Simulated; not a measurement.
# ZrH2 (singlet): one geometry, many settings at angle H2–Zr1–H3 = 92.0°

Aim: run ZrH2 (singlet) at one geometry under a spread of methods and options, and see what each costs and gives.

The runs use an electronic-structure code, Gaussian basis; the settings change from run to run.

21 further runs of the same task are left out: 14 for a known fault of the program, 5 that didn't finish, 2 set aside as unsound or not needed.

### Step 1. What is computed

The geometry derives from a PBE0/def2-TZVP stationary point (not a proven minimum). One angle is set to the value named; bond lengths are kept. No spin-orbit coupling is included. Elements past krypton take def2 core potentials.

3 atoms, charge 0, spin multiplicity 1.

Atoms are counted from 1 here; the program's logs count them from 0.

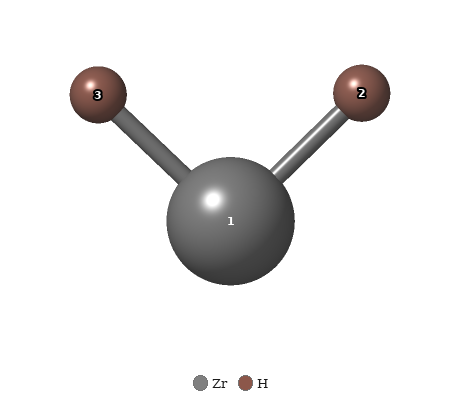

The geometry (zirconium grey, hydrogen brown); atoms are numbered from 1 in the order of the file.

### Step 2. CCSD(T) on RHF/def2-SVPD

Contents of in.yaml:

```yaml
crystal:
  periodic: [false, false, false]
  atoms:
    - {symbol: Zr, position_ang: [-0.028968, 0.000000, 0.000000]}
    - {symbol: H, position_ang: [1.310889, 0.000000, -1.387463]}
    - {symbol: H, position_ang: [1.310889, 0.000000, 1.387463]}
basis:
  gaussian: {orbitals: def2-SVPD}
magnetization: {spin_polarized: false}
correlation: {method: ccsd_t, electrons: outside_noble_gas}
```

On the command line:

```
dft run in.yaml --threads 1 --pin off --events-out ev --progress --plain --max-ram 2393MiB
```

What it wrote:

```text
Functional definition: HF
  name "HF"
  cite "Fock, Z. Phys. 61, 126 (1930) doi:10.1007/BF01340294"
  parent pbe
  exchange = exact_x
  correlation = 0
481 factors; integrals over basis functions are off by at most 8.4e-4 eV
mean field evaluation 1: about -1290.9412 eV, gradient 2.0e1 eV
mean field evaluation 2: about -1290.9410 eV, gradient 2.0e1 eV
mean field evaluation 4: about -1293.2997 eV, gradient 2.6e0 eV
mean field evaluation 8: about -1293.4751 eV, gradient 4.4e-1 eV
mean field evaluation 16: about -1293.5315 eV, gradient 1.3e-4 eV
mean field evaluation 32: about -1285.7391 eV, gradient 2.0e1 eV
mean field evaluation 64: about -1292.8659 eV, gradient 8.8e-1 eV
mean field evaluation 96: about -1291.6983 eV, gradient 4.0e0 eV
mean field evaluation 128: about -1290.9283 eV, gradient 1.5e1 eV
mean field evaluation 160: about -1292.4668 eV, gradient 1.4e-4 eV
mean field evaluation 192: about -1293.5315 eV, gradient 2.8e-3 eV
mean field evaluation 224: about -1292.8492 eV, gradient 5.6e-2 eV
mean field evaluation 256: about -1290.6180 eV, gradient 1.1e-3 eV
mean field evaluation 288: about -1293.5315 eV, gradient 8.1e-3 eV
mean field evaluation 320: about -1292.1524 eV, gradient 8.9e-1 eV
mean field -1293.53146052 eV, -47.5364043868 hartree, gradient 2.8e-6 eV, S^2 0.000000; 14 other end points of the search recorded, 0 dependent functions left out; unrestricted orbitals would lower it
determinant -1293.53146052 eV, -47.5364043868 hartree, with singles and doubles -1296.86464956 eV, -47.6588968247 hartree
determinant -1292.84922429 eV, -47.5113326681 hartree, with singles and doubles -1295.92707993 eV, -47.6244417765 hartree
determinant -1292.46684521 eV, -47.4972804961 hartree, with singles and doubles -1295.54206453 eV, -47.6102927217 hartree
determinant -1292.13461834 eV, -47.4850713836 hartree, with singles and doubles -1295.18787143 eV, -47.5972763653 hartree
determinant -1290.61804083 eV, -47.4293381883 hartree, with singles and doubles -1293.76830543 eV, -47.5451082768 hartree
4 core orbitals not correlated: weight in the atoms' cores, before any rotation towards them, 0.999 or more for the frozen orbitals, at most 0.000 for the correlated occupied ones
reference -1293.53146052 eV, -47.5364043868 hartree; 3, 3 occupied and 43, 43 virtual orbitals, 481 factors
second order -2.38900453 eV of doubles, -0.00000000 eV of singles
cycle   1  -3.28337839 eV  change   -7.1e-2 eV  update   2.9e-2
cycle   2  -3.29279190 eV  change   -9.4e-3 eV  update   1.1e-2
cycle   3  -3.30079882 eV  change   -8.0e-3 eV  update   6.5e-3
cycle   4  -3.30720218 eV  change   -6.4e-3 eV  update   4.3e-3
cycle   5  -3.31267578 eV  change   -5.5e-3 eV  update   3.1e-3
cycle   6  -3.31647301 eV  change   -3.8e-3 eV  update   1.8e-3
cycle   7  -3.31739521 eV  change   -9.2e-4 eV  update   1.0e-3
cycle   8  -3.31783587 eV  change   -4.4e-4 eV  update   8.2e-4
cycle   9  -3.31786247 eV  change   -2.7e-5 eV  update   6.7e-4
cycle  10  -3.31776452 eV  change    9.8e-5 eV  update   4.9e-4
cycle  11  -3.31769179 eV  change    7.3e-5 eV  update   2.5e-4
cycle  12  -3.31768612 eV  change    5.7e-6 eV  update   1.4e-4
cycle  13  -3.31766173 eV  change    2.4e-5 eV  update   1.0e-4
cycle  14  -3.31765199 eV  change    9.7e-6 eV  update   6.5e-5
cycle  15  -3.31763468 eV  change    1.7e-5 eV  update   3.2e-5
cycle  16  -3.31763426 eV  change    4.2e-7 eV  update   1.5e-5
cycle  17  -3.31763034 eV  change    3.9e-6 eV  update   7.7e-6
cycle  18  -3.31762787 eV  change    2.5e-6 eV  update   4.7e-6
cycle  19  -3.31762334 eV  change    4.5e-6 eV  update   3.4e-6
cycle  20  -3.31762020 eV  change    3.1e-6 eV  update   2.4e-6
cycle  21  -3.31761847 eV  change    1.7e-6 eV  update   1.6e-6
perturbative correction -0.13751007 eV, -0.0050534020 hartree
Total energy: -1296.98658906 eV, -47.6633780188 hartree
```

It took 13 s on 1 thread of Intel Xeon at 2.50GHz, shared host.

From the report: correlation -3.4551 eV; T1 0.045; largest double amplitude 0.20.

### Step 3. HF/def2-SVP

Changes to in.yaml since step 2:

```diff
@@ -7,4 +7,5 @@
 basis:
-  gaussian: {orbitals: def2-SVPD}
+  gaussian: {orbitals: def2-SVP}
 magnetization: {spin_polarized: false}
-correlation: {method: ccsd_t, electrons: outside_noble_gas}
+hamiltonian: {xc: hf}
+output: {orbitals: {seedname: orbitals}}
```

The command is unchanged.

What it wrote:

```text
Functional definition: HF
  name "HF"
  cite "Fock, Z. Phys. 61, 126 (1930) doi:10.1007/BF01340294"
  parent pbe
  exchange = exact_x
  correlation = 0
436 factors; integrals over basis functions are off by at most 8.9e-4 eV
mean field evaluation 1: about -1290.9081 eV, gradient 2.0e1 eV
mean field evaluation 2: about -1290.9098 eV, gradient 2.0e1 eV
mean field evaluation 4: about -1293.2388 eV, gradient 2.5e0 eV
mean field evaluation 8: about -1293.4145 eV, gradient 4.4e-1 eV
mean field evaluation 16: about -1293.4690 eV, gradient 1.2e-2 eV
mean field evaluation 32: about -1292.4532 eV, gradient 3.2e-1 eV
mean field evaluation 64: about -1293.1224 eV, gradient 5.4e-1 eV
mean field evaluation 96: about -1290.8853 eV, gradient 1.5e1 eV
mean field evaluation 128: about -1292.4358 eV, gradient 3.9e-2 eV
mean field evaluation 160: about -1293.4690 eV, gradient 4.2e-2 eV
mean field -1293.46902551 eV, -47.5341099426 hartree, gradient 2.1e-5 eV, S^2 0.000000; 5 other end points of the search recorded, 0 dependent functions left out
reference -1293.46902551 eV, -47.5341099426 hartree; 7, 7 occupied and 34, 34 virtual orbitals, 436 factors
Total energy: -1293.46902551 eV, -47.5341099426 hartree
```

Run time: 3.8 s. Hardware: 1 thread of Intel Xeon at 2.50GHz, shared host.

### Step 4. CCSD(T) on RHF/def2-SVP

Changes to in.yaml since step 3:

```diff
@@ -9,3 +9,3 @@
 magnetization: {spin_polarized: false}
-hamiltonian: {xc: hf}
-output: {orbitals: {seedname: orbitals}}
+correlation: {method: ccsd_t, electrons: outside_noble_gas}
+scf: {lower_state_search: off}
```

Same command.

What it wrote:

```text
Functional definition: HF
  name "HF"
  cite "Fock, Z. Phys. 61, 126 (1930) doi:10.1007/BF01340294"
  parent pbe
  exchange = exact_x
  correlation = 0
these checks for a lower state are left out or cut short: stability, starts, cluster_reference, orbital_swaps, neighbouring_geometries, increment
436 factors; integrals over basis functions are off by at most 8.9e-4 eV
mean field evaluation 1: about -1290.9081 eV, gradient 2.0e1 eV
mean field evaluation 2: about -1290.9098 eV, gradient 2.0e1 eV
mean field evaluation 4: about -1293.2388 eV, gradient 2.5e0 eV
mean field evaluation 8: about -1293.4145 eV, gradient 4.4e-1 eV
mean field evaluation 16: about -1293.4690 eV, gradient 1.2e-2 eV
mean field -1293.46902551 eV, -47.5341099426 hartree, gradient 2.3e-6 eV, S^2 0.000000; 0 other end points of the search recorded, 0 dependent functions left out
4 core orbitals not correlated: weight in the atoms' cores, before any rotation towards them, 0.999 or more for the frozen orbitals, at most 0.000 for the correlated occupied ones
reference -1293.46902551 eV, -47.5341099426 hartree; 3, 3 occupied and 34, 34 virtual orbitals, 436 factors
second order -2.25922116 eV of doubles, -0.00000000 eV of singles
cycle   1  -2.71995166 eV  change   -4.6e-1 eV  update   8.7e-2
cycle   2  -2.99718005 eV  change   -2.8e-1 eV  update   5.0e-2
cycle   3  -3.06423710 eV  change   -6.7e-2 eV  update   3.1e-2
cycle   4  -3.09551379 eV  change   -3.1e-2 eV  update   2.2e-2
cycle   5  -3.12583787 eV  change   -3.0e-2 eV  update   1.3e-2
cycle   6  -3.13199621 eV  change   -6.2e-3 eV  update   6.1e-3
cycle   7  -3.13693775 eV  change   -4.9e-3 eV  update   4.0e-3
cycle   8  -3.13817791 eV  change   -1.2e-3 eV  update   3.0e-3
cycle   9  -3.13692846 eV  change    1.2e-3 eV  update   2.3e-3
cycle  10  -3.13913650 eV  change   -2.2e-3 eV  update   1.7e-3
cycle  11  -3.13919393 eV  change   -5.7e-5 eV  update   1.3e-3
cycle  12  -3.13976421 eV  change   -5.7e-4 eV  update   9.0e-4
cycle  13  -3.13886070 eV  change    9.0e-4 eV  update   5.5e-4
cycle  14  -3.13912100 eV  change   -2.6e-4 eV  update   3.4e-4
cycle  15  -3.13911673 eV  change    4.3e-6 eV  update   2.2e-4
cycle  16  -3.13908410 eV  change    3.3e-5 eV  update   1.2e-4
cycle  17  -3.13905089 eV  change    3.3e-5 eV  update   7.0e-5
cycle  18  -3.13904586 eV  change    5.0e-6 eV  update   3.5e-5
cycle  19  -3.13905406 eV  change   -8.2e-6 eV  update   1.9e-5
cycle  20  -3.13904210 eV  change    1.2e-5 eV  update   1.1e-5
cycle  21  -3.13903607 eV  change    6.0e-6 eV  update   5.8e-6
cycle  22  -3.13903575 eV  change    3.2e-7 eV  update   3.6e-6
perturbative correction -0.12348201 eV, -0.0045378801 hartree
Total energy: -1296.73154327 eV, -47.6540052588 hartree
Checks for a lower state left out: stability, starts, cluster_reference, orbital_swaps, neighbouring_geometries, increment
```

Run time: 2.1 s. Hardware: 1 thread of Intel Xeon at 2.50GHz, shared host.

From the report: correlation -3.2625 eV; T1 0.047; largest double amplitude 0.21.

### Step 5. BCCD(T) on RHF/def2-SVP

Changes to in.yaml since step 4:

```diff
@@ -9,3 +9,4 @@
 magnetization: {spin_polarized: false}
-correlation: {method: ccsd_t, electrons: outside_noble_gas}
-scf: {lower_state_search: off}
+hamiltonian: {pseudopotentials: {relativity: scalar}}
+correlation: {method: bccd_t, electrons: all, diis_vectors: 2}
+accuracy: high
```

Same command.

What it wrote:

```text
Functional definition: HF
  name "HF"
  cite "Fock, Z. Phys. 61, 126 (1930) doi:10.1007/BF01340294"
  parent pbe
  exchange = exact_x
  correlation = 0
844 factors; integrals over basis functions are off by at most 2.2e-9 eV
mean field evaluation 1: about -1290.9078 eV, gradient 2.0e1 eV
mean field evaluation 2: about -1290.9105 eV, gradient 2.0e1 eV
mean field evaluation 4: about -1293.2387 eV, gradient 2.5e0 eV
mean field evaluation 8: about -1293.4150 eV, gradient 4.4e-1 eV
mean field evaluation 16: about -1293.4693 eV, gradient 7.2e-3 eV
mean field evaluation 32: about -1293.4579 eV, gradient 3.0e-1 eV
mean field evaluation 64: about -1292.7898 eV, gradient 3.6e-6 eV
mean field evaluation 96: about -1292.7898 eV, gradient 5.6e-5 eV
mean field evaluation 128: about -1286.3973 eV, gradient 1.5e1 eV
mean field evaluation 160: about -1292.4361 eV, gradient 5.7e-4 eV
mean field evaluation 192: about -1293.4689 eV, gradient 1.0e-1 eV
mean field evaluation 224: about -1292.7843 eV, gradient 3.8e-1 eV
mean field evaluation 256: about -1292.9196 eV, gradient 1.2e0 eV
mean field evaluation 288: about -1293.4529 eV, gradient 9.7e-1 eV
mean field evaluation 320: about -1290.5256 eV, gradient 5.8e-3 eV
mean field evaluation 352: about -1292.7870 eV, gradient 3.6e-2 eV
mean field -1293.46930283 eV, -47.5341201339 hartree, gradient 2.9e-8 eV, S^2 0.000000; 14 other end points of the search recorded, 0 dependent functions left out; unrestricted orbitals would lower it
determinant -1293.46930283 eV, -47.5341201339 hartree, with singles and doubles -1300.17296867 eV, -47.7804753096 hartree
determinant -1292.78981031 eV, -47.5091492446 hartree, with singles and doubles -1299.16389901 eV, -47.7433926836 hartree
determinant -1292.43606779 eV, -47.4961494468 hartree, with singles and doubles -1298.83861842 eV, -47.7314388427 hartree
determinant -1292.05677390 eV, -47.4822106533 hartree, with singles and doubles -1298.44587557 eV, -47.7170058089 hartree
determinant -1290.52558105 eV, -47.4259403538 hartree, with singles and doubles -1296.90890206 eV, -47.6605230743 hartree
reference -1293.46930283 eV, -47.5341201339 hartree; 7, 7 occupied and 34, 34 virtual orbitals, 844 factors
second order -5.95215877 eV of doubles, -0.00000000 eV of singles
cycle   1  -6.69292414 eV  change    1.1e-2 eV  update   1.5e-2
cycle   2  -6.69628698 eV  change   -3.4e-3 eV  update   3.3e-3
cycle   3  -6.69644782 eV  change   -1.6e-4 eV  update   2.0e-3
cycle   4  -6.69577400 eV  change    6.7e-4 eV  update   8.7e-4
cycle   5  -6.69606638 eV  change   -2.9e-4 eV  update   5.0e-4
cycle   6  -6.69607047 eV  change   -4.1e-6 eV  update   3.1e-4
cycle   7  -6.69639767 eV  change   -3.3e-4 eV  update   1.9e-4
cycle   8  -6.69652658 eV  change   -1.3e-4 eV  update   1.2e-4
cycle   9  -6.69659511 eV  change   -6.9e-5 eV  update   6.1e-5
cycle  10  -6.69661215 eV  change   -1.7e-5 eV  update   3.5e-5
cycle  11  -6.69662043 eV  change   -8.3e-6 eV  update   1.7e-5
cycle  12  -6.69661446 eV  change    6.0e-6 eV  update   1.2e-5
cycle  13  -6.69661136 eV  change    3.1e-6 eV  update   8.5e-6
cycle  14  -6.69660613 eV  change    5.2e-6 eV  update   6.2e-6
cycle  15  -6.69660251 eV  change    3.6e-6 eV  update   4.7e-6
cycle  16  -6.69659928 eV  change    3.2e-6 eV  update   2.7e-6
cycle  17  -6.69659851 eV  change    7.8e-7 eV  update   2.0e-6
cycle  18  -6.69659795 eV  change    5.6e-7 eV  update   1.6e-6
cycle  19  -6.69659775 eV  change    2.0e-7 eV  update   1.3e-6
cycle  20  -6.69659780 eV  change   -4.7e-8 eV  update   1.1e-6
cycle  21  -6.69659785 eV  change   -5.4e-8 eV  update   9.2e-7
cycle  22  -6.69659795 eV  change   -1.0e-7 eV  update   7.5e-7
cycle  23  -6.69659805 eV  change   -1.0e-7 eV  update   5.8e-7
cycle  24  -6.69659828 eV  change   -2.3e-7 eV  update   4.2e-7
cycle  25  -6.69659852 eV  change   -2.3e-7 eV  update   2.4e-7
cycle  26  -6.69659851 eV  change    1.4e-8 eV  update   1.7e-7
cycle  27  -6.69659860 eV  change   -9.6e-8 eV  update   1.3e-7
cycle  28  -6.69659863 eV  change   -2.9e-8 eV  update   1.1e-7
cycle  29  -6.69659864 eV  change   -6.4e-9 eV  update   9.5e-8
cycle  30  -6.69659863 eV  change    3.0e-9 eV  update   7.8e-8
cycle  31  -6.69659859 eV  change    4.8e-8 eV  update   7.5e-8
cycle  32  -6.69659869 eV  change   -1.1e-7 eV  update   2.3e-7
cycle  33  -6.69659879 eV  change   -9.9e-8 eV  update   1.7e-7
cycle  34  -6.69659895 eV  change   -1.6e-7 eV  update   1.2e-7
cycle  35  -6.69659903 eV  change   -8.1e-8 eV  update   6.9e-8
cycle  36  -6.69659904 eV  change   -8.9e-9 eV  update   5.3e-8
cycle  37  -6.69659906 eV  change   -2.2e-8 eV  update   4.6e-8
cycle  38  -6.69659907 eV  change   -3.7e-9 eV  update   4.0e-8
cycle  39  -6.69659907 eV  change   -5.1e-9 eV  update   3.3e-8
cycle  40  -6.69659906 eV  change    1.4e-8 eV  update   2.6e-8
cycle  41  -6.69659906 eV  change   3.6e-11 eV  update   1.7e-8
cycle  42  -6.69659905 eV  change    8.8e-9 eV  update   1.3e-8
cycle  43  -6.69659905 eV  change    4.0e-9 eV  update   1.0e-8
cycle  44  -6.69659904 eV  change    7.2e-9 eV  update   8.2e-9
cycle  45  -6.69659904 eV  change    1.3e-9 eV  update   7.0e-9
cycle  46  -6.69659903 eV  change    3.8e-9 eV  update   6.3e-9
cycle  47  -6.69659903 eV  change    1.5e-9 eV  update   5.7e-9
cycle  48  -6.69659903 eV  change    2.0e-9 eV  update   5.2e-9
cycle  49  -6.69659903 eV  change   4.2e-11 eV  update   4.7e-9
cycle  50  -6.69659903 eV  change    1.9e-9 eV  update   3.7e-9
cycle  51  -6.69659903 eV  change  -6.7e-10 eV  update   2.8e-9
cycle  52  -6.69659903 eV  change  -3.0e-10 eV  update   2.2e-9
cycle  53  -6.69659903 eV  change   -1.6e-9 eV  update   1.6e-9
cycle  54  -6.69659903 eV  change  -1.1e-10 eV  update   1.1e-9
cycle  55  -6.69659903 eV  change  -6.2e-10 eV  update  9.4e-10
cycle  56  -6.69659903 eV  change  -2.7e-10 eV  update  8.3e-10
perturbative correction -0.29763296 eV, -0.0109378096 hartree
Total energy: -1300.46353482 eV, -47.7911534188 hartree
Relativity: scalar
```

It took 21 s on 1 thread of Intel Xeon at 2.50GHz, shared host.

From the report: correlation -6.9942 eV; largest double amplitude 0.15.

(Continued in part 2 of 2.)
